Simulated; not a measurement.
# The substitutional impurity Se_F in InF3 (R-3c) at charge 0

Wanted: the geometry of Se_F at charge 0 in InF3 (R-3c), and the states that it brings. We take a cell of 64 host atoms with 1 F taken out and 1 Se put in.

Program: an electronic-structure code. Level of theory: plane-wave PAW DFT, PBEsol and r2SCAN; relaxation and single points of a defect supercell. Results are calculated unless marked as measured.

## 1. Starting point

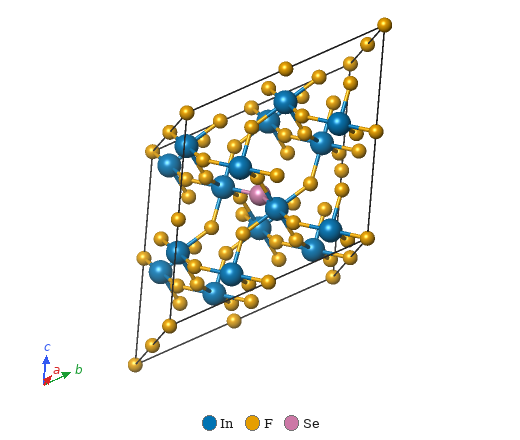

Start, viewed slightly off an axis; indium blue, fluorine orange, selenium pink. Bonds to atoms that aren't drawn are left out. Some periodic images of atoms are drawn too.

The cell holds 64 atoms: 16 In, 47 F and 1 Se. Cell: a = 11.500 Å, b = 11.500 Å, c = 11.500 Å, α = 55.9°, β = 55.9°, γ = 55.9°. It derives from InF3 (space group R-3c). Nearest the centre at fractional (0.313, 0.437, 0.625): Se16 at 0.00 Å, In57 at 2.08 Å, In10 at 2.08 Å, F12 at 2.93 Å, F36 at 2.93 Å, F11 at 2.93 Å, F19 at 2.93 Å, F30 at 2.95 Å.

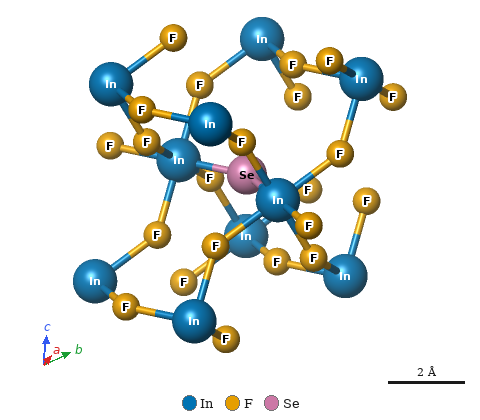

The atoms within 5 Å of the centre.

The host's dielectric constants go in as inputs: (2.34, 2.34, 2.39) for the electrons alone, (6.02, 6.02, 6.89) with the ions, from a response run on this crystal (DFPT, PBEsol) at that run's own cell.

The cell's shortest repeat is 10.8 Å.

Spin is on, and the cell's moment is fixed at 1 μB.

## 2. Geometry, PBEsol

Each atom starts 0.05 Å or so off its site in a random direction: a symmetric start keeps its symmetry, and would miss off-centre moves and Jahn–Teller distortions. Forces are taken at one point at (¼, ¼, ¼). The electron count is odd, so at least one spin is unpaired; this run locks the moment at 1 μB.

q0_M1.relax/input.yaml reads:

```yaml
crystal:
  lattice:
    - [5.39353936, 3.1139614, 9.66800456]
    - [-5.39353936, 3.1139614, 9.66800456]
    - [0.0, -6.2279228, 9.66800456]
  atoms:
    - { symbol: In, position: [0.0, 0.0, 0.0] }
    - { symbol: In, position: [0.25, 0.25, 0.25] }
    - { symbol: F, position: [0.43667034, 0.125, 0.31332966] }
    - { symbol: F, position: [0.125, 0.31332966, 0.43667034] }
    - { symbol: F, position: [0.18667034, 0.06332966, 0.375] }
    - { symbol: F, position: [0.375, 0.18667034, 0.06332966] }
    - { symbol: F, position: [0.06332966, 0.375, 0.18667034] }
    - { symbol: F, position: [0.31332966, 0.43667034, 0.125] }
    - { symbol: In, position: [0.0, 0.0, 0.5] }
    - { symbol: In, position: [0.25, 0.25, 0.75] }
    - { symbol: F, position: [0.43667034, 0.125, 0.81332966] }
    - { symbol: F, position: [0.125, 0.31332966, 0.93667034] }
    - { symbol: F, position: [0.18667034, 0.06332966, 0.875] }
    - { symbol: F, position: [0.375, 0.18667034, 0.56332966] }
    - { symbol: F, position: [0.06332966, 0.375, 0.68667034] }
    - { symbol: Se, position: [0.31332966, 0.43667034, 0.625] }
    - { symbol: In, position: [0.0, 0.5, 0.0] }
    - { symbol: In, position: [0.25, 0.75, 0.25] }
    - { symbol: F, position: [0.43667034, 0.625, 0.31332966] }
    - { symbol: F, position: [0.125, 0.81332966, 0.43667034] }
    - { symbol: F, position: [0.18667034, 0.56332966, 0.375] }
    - { symbol: F, position: [0.375, 0.68667034, 0.06332966] }
    - { symbol: F, position: [0.06332966, 0.875, 0.18667034] }
    - { symbol: F, position: [0.31332966, 0.93667034, 0.125] }
    - { symbol: In, position: [0.0, 0.5, 0.5] }
    - { symbol: In, position: [0.25, 0.75, 0.75] }
    - { symbol: F, position: [0.43667034, 0.625, 0.81332966] }
    - { symbol: F, position: [0.125, 0.81332966, 0.93667034] }
    - { symbol: F, position: [0.18667034, 0.56332966, 0.875] }
    - { symbol: F, position: [0.375, 0.68667034, 0.56332966] }
    - { symbol: F, position: [0.06332966, 0.875, 0.68667034] }
    - { symbol: F, position: [0.31332966, 0.93667034, 0.625] }
    - { symbol: In, position: [0.5, 0.0, 0.0] }
    - { symbol: In, position: [0.75, 0.25, 0.25] }
    - { symbol: F, position: [0.93667034, 0.125, 0.31332966] }
    - { symbol: F, position: [0.625, 0.31332966, 0.43667034] }
    - { symbol: F, position: [0.68667034, 0.06332966, 0.375] }
    - { symbol: F, position: [0.875, 0.18667034, 0.06332966] }
    - { symbol: F, position: [0.56332966, 0.375, 0.18667034] }
    - { symbol: F, position: [0.81332966, 0.43667034, 0.125] }
    - { symbol: In, position: [0.5, 0.0, 0.5] }
    - { symbol: In, position: [0.75, 0.25, 0.75] }
    - { symbol: F, position: [0.93667034, 0.125, 0.81332966] }
    - { symbol: F, position: [0.625, 0.31332966, 0.93667034] }
    - { symbol: F, position: [0.68667034, 0.06332966, 0.875] }
    - { symbol: F, position: [0.875, 0.18667034, 0.56332966] }
    - { symbol: F, position: [0.56332966, 0.375, 0.68667034] }
    - { symbol: F, position: [0.81332966, 0.43667034, 0.625] }
    - { symbol: In, position: [0.5, 0.5, 0.0] }
    - { symbol: In, position: [0.75, 0.75, 0.25] }
    - { symbol: F, position: [0.93667034, 0.625, 0.31332966] }
    - { symbol: F, position: [0.625, 0.81332966, 0.43667034] }
    - { symbol: F, position: [0.68667034, 0.56332966, 0.375] }
    - { symbol: F, position: [0.875, 0.68667034, 0.06332966] }
    - { symbol: F, position: [0.56332966, 0.875, 0.18667034] }
    - { symbol: F, position: [0.81332966, 0.93667034, 0.125] }
    - { symbol: In, position: [0.5, 0.5, 0.5] }
    - { symbol: In, position: [0.75, 0.75, 0.75] }
    - { symbol: F, position: [0.93667034, 0.625, 0.81332966] }
    - { symbol: F, position: [0.625, 0.81332966, 0.93667034] }
    - { symbol: F, position: [0.68667034, 0.56332966, 0.875] }
    - { symbol: F, position: [0.875, 0.68667034, 0.56332966] }
    - { symbol: F, position: [0.56332966, 0.875, 0.68667034] }
    - { symbol: F, position: [0.81332966, 0.93667034, 0.625] }
  host:
    repeats: [2, 2, 2]
    atoms:
      - { symbol: In, position: [0.0, 0.0, 0.0] }
      - { symbol: In, position: [0.5, 0.5, 0.5] }
      # ... 6 more atoms of the perfect host
basis:
  ecutwfc: 420
  xc_grid: 2
hamiltonian:
  xc: pbesol
kpoints:
  mp_grid: { grid: [1, 1, 1], shift: [0.25, 0.25, 0.25] }
magnetization:
  spin_polarized: true
  initial_magnetization: 1
  spin_locking: { lock_magnetization: hard }
scf:
  occupations: { method: fixed }
  max_iter: 60
output:
  forces: true
  charged_corrections:
    epsilon: [2.34, 2.34, 2.39]
    static_epsilon: [6.02, 6.02, 6.89]
    defect_position: [0.31333, 0.43667, 0.625]
relax:
  f_tol: 0.02
  max_steps: 80
  random_displacement: { amplitude: 0.05, seed: 9401 }
checkpoint:
  write: "../q0_M1.relax.run"
  compress: false
  write_wavefunctions: true
  write_every: 100000
```

Run with:

```
> dft run input.yaml --threads 4 --pin off --max-ram 7536MiB --backend cpu --events-out ev --progress --plain --runs-dir out
```

Numbers of over 12 decimals in the logs are rounded to 6 here.

What it wrote:

```text
[... repeated set-up lines and file paths are left out, and long positions are rounded to six places ...]
Engine: dft, aarch64-unknown-linux-gnu
Pseudopotentials: kind: paw
Pseudopotential: In, paw, valence charge 13, recommended cutoff 420 eV (normal), In.paw
Pseudopotential: F, paw, valence charge 7, recommended cutoff 420 eV (normal), F.paw
Pseudopotential: Se, paw, valence charge 16, recommended cutoff 420 eV (normal), Se.paw
Functional definition: PBEsol
  exchange = pbesol_x
  correlation = pbesol_c
Crystal: 64 atoms, lattice volume = 974.261 Å³
Basis set: ecut = 420 eV, 19017 PW (Γ), exchange–correlation on 160×160×160 points (8 copies of the dense FFT grid, shifted against one another)
Bands: 341, of which v1, the nominal top of the filled ones, is band 277 counted from 1 (276 counted from 0)
Symmetry: 1 space group operations
k-points: 1
Non-local potential: In, projectors of the file, l = 0: 2, l = 1: 2, l = 2: 2, l = 3: 2
Non-local potential: F, projectors of the file, l = 0: 2, l = 1: 2, l = 2: 1
Non-local potential: Se, projectors of the file, l = 0: 2, l = 1: 2, l = 2: 3, l = 3: 1
PAW form: soft (Blöchl's): semilocal exchange-correlation on the pseudo side does not see the compensation charge
PAW frozen core: In, regenerated for the run's functional, and the local potential with it (the file was generated under x = pbe(κ = 0.804, μ = 0.219515), c = pbe(β = 0.066725))
PAW frozen core: F, regenerated for the run's functional, and the local potential with it (the file was generated under x = pbe(κ = 0.804, μ = 0.219515), c = pbe(β = 0.066725))
PAW frozen core: Se, regenerated for the run's functional, and the local potential with it (the file was generated under x = pbe(κ = 0.804, μ = 0.219515), c = pbe(β = 0.066725))
PAW one-centre angular grid: In, 590 points (default); XC on 64 Gauss nodes
PAW one-centre angular grid: F, 110 points (default); XC on 64 Gauss nodes
PAW one-centre angular grid: Se, 590 points (default); XC on 64 Gauss nodes
Initial density: superposition of atomic densities (chi_scale 0.1, normalization cell, long waves kept (reshape's long-wave potential 0.77 eV rms))
Starting moments: Σ|m| = 1 μB on 64 of 64 sites
Initial wavefunctions: pseudopotential atomic-orbital guess
Functional: x = pbesol(κ = 0.804, μ = 0.123457), c = pbesol(β = 0.046)
SCF iter   1: F=—  HF=-131514.132181 eV  |F-HF|=—  |Δ(HF+E_count)|=         —  Δρ=6.16e-2 (↑5.81e-2 ↓6.16e-2)  dr2=1.31e2  dr2_m=6.63e-1  M=1.000 μB ∫|m|=1.103 μB  β_m=0.30  ethr=3.10e-3  ⟨swp⟩=5.0  Hψ=2563  notcnv=0  defer=124
preconditioner: auto → Resta (q_TF=auto, 2.483 Å⁻¹)  ε∞=3.3  [insulator: Δε(μ)=0.117 eV  Ē_g=18.214 eV  n_scr=264 (ndim 8)  ℏωp=27.7 eV  f_vac=0.138  ε∞_Penn≈3.3]
spin=Collinear: Resta preconditioning applied to the charge; magnetization (m = ρ↑ − ρ↓) channel mixes plain (no charge-response kernel on spin).
SCF iter   2: F=—  HF=-131483.843211 eV  |F-HF|=—  |Δ(HF+E_count)|=    3.03e1  Δρ=3.58e-2 (↑2.92e-2 ↓3.58e-2)  dr2=4.53e1  dr2_m=8.25e-1  M=1.000 μB ∫|m|=1.115 μB  β_m=0.43  ethr=3.10e-3  ⟨swp⟩=3.0  Hψ=1588  notcnv=0  defer=123
SCF iter   3: F=—  HF=-131473.298142 eV  |F-HF|=—  |Δ(HF+E_count)|=    1.05e1  Δρ=2.37e-2 (↑1.47e-2 ↓2.37e-2)  dr2=1.01e1  dr2_m=5.14e-1  M=1.000 μB ∫|m|=1.160 μB  β_m=0.42  ethr=3.10e-3  ⟨swp⟩=3.0  Hψ=1302  notcnv=0  defer=125
SCF iter   4: F=—  HF=-131470.679292 eV  |F-HF|=—  |Δ(HF+E_count)|=    2.62e0  Δρ=1.17e-2 (↑5.24e-3 ↓1.17e-2)  dr2=2.18e0  dr2_m=2.73e-1  M=1.000 μB ∫|m|=1.146 μB  β_m=0.59  ethr=1.83e-3  ⟨swp⟩=2.0  Hψ=1289  notcnv=0  defer=123
SCF iter   5: F=—  HF=-131470.098466 eV  |F-HF|=—  |Δ(HF+E_count)|=   5.81e-1  Δρ=3.46e-3 (↑2.04e-3 ↓3.46e-3)  dr2=2.47e-1  dr2_m=3.13e-2  M=1.000 μB ∫|m|=1.120 μB  β_m=0.72  ethr=3.94e-4  ⟨swp⟩=2.0  Hψ=1235  notcnv=0  defer=125
SCF iter   6: F=—  HF=-131470.092178 eV  |F-HF|=—  |Δ(HF+E_count)|=   6.29e-3  Δρ=1.23e-3 (↑9.73e-4 ↓1.23e-3)  dr2=4.18e-2  dr2_m=1.38e-3  M=1.000 μB ∫|m|=1.107 μB  β_m=0.70  ethr=4.47e-5  ⟨swp⟩=3.0  Hψ=1049  notcnv=0  defer=125
SCF iter   7: F=—  HF=-131470.092412 eV  |F-HF|=—  |Δ(HF+E_count)|=   2.34e-4  Δρ=5.05e-4 (↑4.64e-4 ↓5.05e-4)  dr2=9.38e-3  dr2_m=2.51e-4  M=1.000 μB ∫|m|=1.103 μB  β_m=0.74  ethr=7.56e-6  ⟨swp⟩=2.0  Hψ=1126  notcnv=0  defer=125
SCF iter   8: F=—  HF=-131470.094922 eV  |F-HF|=—  |Δ(HF+E_count)|=   2.51e-3  Δρ=1.24e-4 (↑1.15e-4 ↓1.24e-4)  dr2=4.99e-4  dr2_m=4.45e-6  M=1.000 μB ∫|m|=1.099 μB  β_m=0.78  ethr=1.70e-6  ⟨swp⟩=2.0  Hψ=1098  notcnv=0  defer=125
SCF iter   9: F=—  HF=-131470.095413 eV  |F-HF|=—  |Δ(HF+E_count)|=   4.91e-4  Δρ=7.45e-5 (↑5.96e-5 ↓7.45e-5)  dr2=1.37e-4  dr2_m=3.37e-6  M=1.000 μB ∫|m|=1.098 μB  β_m=0.76  ethr=9.02e-8  ⟨swp⟩=2.0  Hψ=1116  notcnv=0  defer=125
SCF iter  10: F=—  HF=-131470.095477 eV  |F-HF|=—  |Δ(HF+E_count)|=   6.44e-5  Δρ=3.89e-5 (↑3.89e-5 ↓3.78e-5)  dr2=3.61e-5  dr2_m=1.36e-7  M=1.000 μB ∫|m|=1.098 μB  β_m=0.67  ethr=2.48e-8  ⟨swp⟩=2.0  Hψ=1123  notcnv=0  defer=125
SCF iter  11: F=-131470.095485 eV  HF=-131470.095482 eV  |F-HF|=3.16e-6  |Δ(HF+E_count)|=   4.83e-6  Δρ=9.55e-6 (↑8.39e-6 ↓9.55e-6)  dr2=3.15e-6  dr2_m=4.67e-8  M=1.000 μB ∫|m|=1.098 μB  ethr=1.81e-9  ⟨swp⟩=4.0  Hψ=1828  notcnv=0
SCF 1 converged in 11 iterations: F = -131470.095485 eV  dr2 = 3.15e-6
  greatest PAW one-centre occupation: 1.000 electrons in one spin orbital (limit 2), on the Se atom at site 15 (counted from 0), in its partial waves of l = 2
relax step   1: F+E_penalty+E_count = -131470.09548506 eV  Δ(F+E_penalty+E_count) = +0.000e0 eV  max|allowed force component| = 9.507e0 eV/Å  Δτ_max = 0.0000 Å  (11 SCF iters, dr2 threshold 1.00e-5 eV, accepted)
[... the SCF cycles and remarks between the steps are left out from here to the last step ...]
relax step   2: F+E_penalty+E_count = -131473.45084578 eV  Δ(F+E_penalty+E_count) = -3.355e0 eV  max|allowed force component| = 3.558e0 eV/Å  Δτ_max = 0.1947 Å  (6 SCF iters, dr2 threshold 1.00e-4 eV, accepted)
relax step   3: F+E_penalty+E_count = -131474.44517192 eV  Δ(F+E_penalty+E_count) = -9.943e-1 eV  max|allowed force component| = 1.927e0 eV/Å  Δτ_max = 0.1948 Å  (6 SCF iters, dr2 threshold 1.00e-4 eV, accepted)
relax step   4: F+E_penalty+E_count = -131474.86767940 eV  Δ(F+E_penalty+E_count) = -4.225e-1 eV  max|allowed force component| = 6.561e-1 eV/Å  Δτ_max = 0.1948 Å  (5 SCF iters, dr2 threshold 1.00e-4 eV, accepted)
relax step   5: F+E_penalty+E_count = -131475.07404415 eV  Δ(F+E_penalty+E_count) = -2.064e-1 eV  max|allowed force component| = 2.549e-1 eV/Å  Δτ_max = 0.2000 Å  (6 SCF iters, dr2 threshold 4.99e-5 eV, accepted)
relax step   6: F+E_penalty+E_count = -131475.08787634 eV  Δ(F+E_penalty+E_count) = -1.383e-2 eV  max|allowed force component| = 2.041e-1 eV/Å  Δτ_max = 0.0663 Å  (6 SCF iters, dr2 threshold 7.53e-6 eV, accepted)
relax step   7: F+E_penalty+E_count = -131475.10125078 eV  Δ(F+E_penalty+E_count) = -1.337e-2 eV  max|allowed force component| = 4.689e-2 eV/Å  Δτ_max = 0.0244 Å  (6 SCF iters, dr2 threshold 6.29e-6 eV, accepted)
SCF iter   1: F=—  HF=-131475.103531 eV  |F-HF|=—  |Δ(HF+E_count)|=         —  Δρ=3.95e-4 (↑3.94e-4 ↓3.95e-4)  dr2=2.55e-3  dr2_m=1.57e-5  M=1.000 μB ∫|m|=1.115 μB  β_m=0.30  ethr=6.41e-6  ⟨swp⟩=4.5  Hψ=1498  notcnv=0  defer=125
SCF iter   2: F=—  HF=-131475.102923 eV  |F-HF|=—  |Δ(HF+E_count)|=   6.08e-4  Δρ=2.53e-4 (↑2.53e-4 ↓2.53e-4)  dr2=9.62e-4  dr2_m=7.88e-6  M=1.000 μB ∫|m|=1.115 μB  β_m=0.53  ethr=4.61e-7  ⟨swp⟩=2.0  Hψ=764  notcnv=0  defer=125
SCF iter   3: F=—  HF=-131475.102616 eV  |F-HF|=—  |Δ(HF+E_count)|=   3.07e-4  Δρ=3.46e-5 (↑3.46e-5 ↓3.41e-5)  dr2=1.84e-5  dr2_m=3.44e-7  M=1.000 μB ∫|m|=1.115 μB  β_m=0.67  ethr=1.74e-7  ⟨swp⟩=2.0  Hψ=1020  notcnv=0  defer=112
SCF iter   4: F=—  HF=-131475.102244 eV  |F-HF|=—  |Δ(HF+E_count)|=   3.72e-4  Δρ=1.48e-5 (↑1.48e-5 ↓1.47e-5)  dr2=5.84e-6  dr2_m=2.41e-8  M=1.000 μB ∫|m|=1.115 μB  β_m=0.66  ethr=3.32e-9  ⟨swp⟩=2.0  Hψ=1070  notcnv=0  defer=112
SCF iter   5: F=—  HF=-131475.102243 eV  |F-HF|=—  |Δ(HF+E_count)|=   5.05e-7  Δρ=3.51e-6 (↑3.36e-6 ↓3.51e-6)  dr2=5.30e-7  dr2_m=1.42e-9  M=1.000 μB ∫|m|=1.115 μB  β_m=0.75  ethr=1.06e-9  ⟨swp⟩=2.5  Hψ=1089  notcnv=0  defer=112
SCF iter   6: F=-131475.102243 eV  HF=-131475.102243 eV  |F-HF|=1.59e-8  |Δ(HF+E_count)|=   2.72e-8  Δρ=1.60e-6 (↑1.60e-6 ↓1.59e-6)  dr2=9.33e-8  dr2_m=1.86e-10  M=1.000 μB ∫|m|=1.115 μB  ethr=1.81e-11  ⟨swp⟩=3.5  Hψ=1797  notcnv=0
SCF 8 converged in 6 iterations: F = -131475.102243 eV  dr2 = 9.33e-8
relax step   8: F+E_penalty+E_count = -131475.10224331 eV  Δ(F+E_penalty+E_count) = -9.925e-4 eV  max|allowed force component| = 3.961e-3 eV/Å  Δτ_max = 0.0060 Å  (6 SCF iters, accepted)
NSCF: frozen V_eff on 1 k-points
the band table was solved once a step of the walk had ended and its energy, with any forces and stress, was formed, with the checks that follow a solve (2785 applications of the Hamiltonian). They found nothing against the state; [...]
SCF converged after 6 iterations
Stability checked in part: among states of this total moment the steps that led to this state did not find it unstable. No probe was made; neither looks for a lower state of another moment (fixed_total_moment; see scf.lower_state_search)
Magnetization: 1.0000 μB (277.0000 up, 276.0000 down)
Absolute magnetization: 1.0868 μB (∫|ρ↑−ρ↓|, with the PAW one-centre terms)
Spin contamination: 0.0032 ħ² per cell (⟨S²⟩ above its minimum at these occupations)
Per-site moments (μB) at R_I (Å): [(5.136243853314694e-5, 0.854884), (9.57348468045899e-6, 0.855295), (7.163828823129416e-6, 0.855985), [... 61 left out ...]
Free energy (F): -131475.102243 eV
Harris-Foulkes:  -131475.102243 eV  (|F-HF|=1.59e-8)
Internal energy: -131475.102243 eV  (E = F + TS)
E sigma→0 (E₀):  -131475.102243 eV
Fermi energy:    3.276263 (↑ 3.276263, ↓ 3.215317) eV
--- Per-component energies (eV) ---
  E_band       = -3668.308053
  E_kinetic    = 13715.451632
  E_local      = -54361.232435  (includes V_loc(G=0)·N_el)
  E_nonlocal   = 8863.230455
  E_hartree    = 21208.300315
  E_xc         = -7148.203232
  E_vxc        = -6382.754030  (∫ρ·V_xc dr)
  E_paw        = -76448.074973  (= ΣΔE_a)
  E_vpaw       = -7919.715171  (= ΣTr[D̂ρ^β])
  E_aug_tail   = 0.095666  (compensation charges beyond the density's cutoff)
  E_ewald      = -37311.447366
  E_core_change = 6.777694  (= ΣΔE_core)
  E_smearing   = -0.000000  (= −TS)
  E_closure    = 0.000000  (closes the sum)
  Σ components = -131475.102243   (vs F -131475.102243, Δ=0.00e0)
--- Forces (eV/Å), atoms counted from 1 ---
  atom   1  In     0.00050303     0.00033334     0.00003165
  atom   2  In    -0.00110828    -0.00007836    -0.00085310
  [... 7 atoms left out ...]
  atom  10  In    -0.00093931     0.00396102    -0.00008404
  atom  11  F     -0.00000845    -0.00136839     0.00185156
  atom  12  F     -0.00042304    -0.00125293     0.00084404
  [... 1 atom left out ...]
  atom  14  F      0.00151620    -0.00008770    -0.00175010
  atom  15  F      0.00181304     0.00038316     0.00192405
  atom  16  Se    -0.00151068    -0.00065526     0.00043881
  [... 2 atoms left out ...]
  atom  19  F     -0.00021412     0.00057960    -0.00024130
  [... 10 atoms left out ...]
  atom  30  F      0.00103771    -0.00077836    -0.00146843
  [... 5 atoms left out ...]
  atom  36  F     -0.00031728     0.00123117    -0.00131719
  [... 20 atoms left out ...]
  atom  57  In    -0.00095783    -0.00364139    -0.00241717
  [... 7 atoms left out ...]
  max |Σ_I F_I| component: 3.63e-5 eV/Å
--- Band table (eV) ---
  k-point 0 ↑: bands = ["-43.0557", "-43.0047", "-42.9697", "-42.7886", [... 333 left out ...] "14.8710", "14.9583", "15.0465", "15.0791"]
  k-point 0 ↓: bands = ["-42.8853", "-42.8695", "-42.8347", "-42.7598", [... 333 left out ...] "14.8805", "14.9644", "15.0671", "15.1147"]
--- Relaxed structure (8 steps of the walk, 8 accepted, 0 SCFs on fresh bases) ---
  F+E_penalty+E_count = -131475.10224331 eV   max|allowed force component| = 3.961e-3 eV/Å
  atoms:
    - { symbol: In, position: [0.000663, -0.002302, -0.001799] }
    - { symbol: In, position: [0.254527, 0.247016, 0.250671] }
    [... 7 atoms left out ...]
    - { symbol: In, position: [0.243824, 0.244385, 0.759324] }
    - { symbol: F, position: [0.436521, 0.124056, 0.815242] }
    - { symbol: F, position: [0.115373, 0.302051, 0.957063] }
    [... 1 atom left out ...]
    - { symbol: F, position: [0.376029, 0.183597, 0.567005] }
    - { symbol: F, position: [0.051782, 0.351607, 0.697358] }
    - { symbol: Se, position: [0.234732, 0.515854, 0.624672] }
    [... 2 atoms left out ...]
    - { symbol: F, position: [0.448521, 0.635142, 0.292331] }
    [... 10 atoms left out ...]
    - { symbol: F, position: [0.398987, 0.698749, 0.552051] }
    [... 5 atoms left out ...]
    - { symbol: F, position: [0.626470, 0.314005, 0.434199] }
    [... 20 atoms left out ...]
    - { symbol: In, position: [0.506213, 0.506727, 0.490073] }
    [... 7 atoms left out ...]
```

Wall time 4.4 min (4 threads of Arm Neoverse V1, shared host); peak memory 3.7 GiB; 17 min of CPU time.

(Continued in part 2 of 2.)

[Logs are printed without paths, hosts, clocks, repeated set-up lines and the standing remarks that a program may print on its own settings, such as how far it seeks lower states.]

[Hosts, paths, dates, database ids (printed as entryN), source tags and the programs' standing remarks are cut or masked in the printed files.]

[A defect's name tells the site on which it was built; relaxed atoms can leave that site.]

[For some hosts the program warned that the k-mesh of the response run may be too coarse for force constants and the static dielectric constant; such warnings are not shown here.]
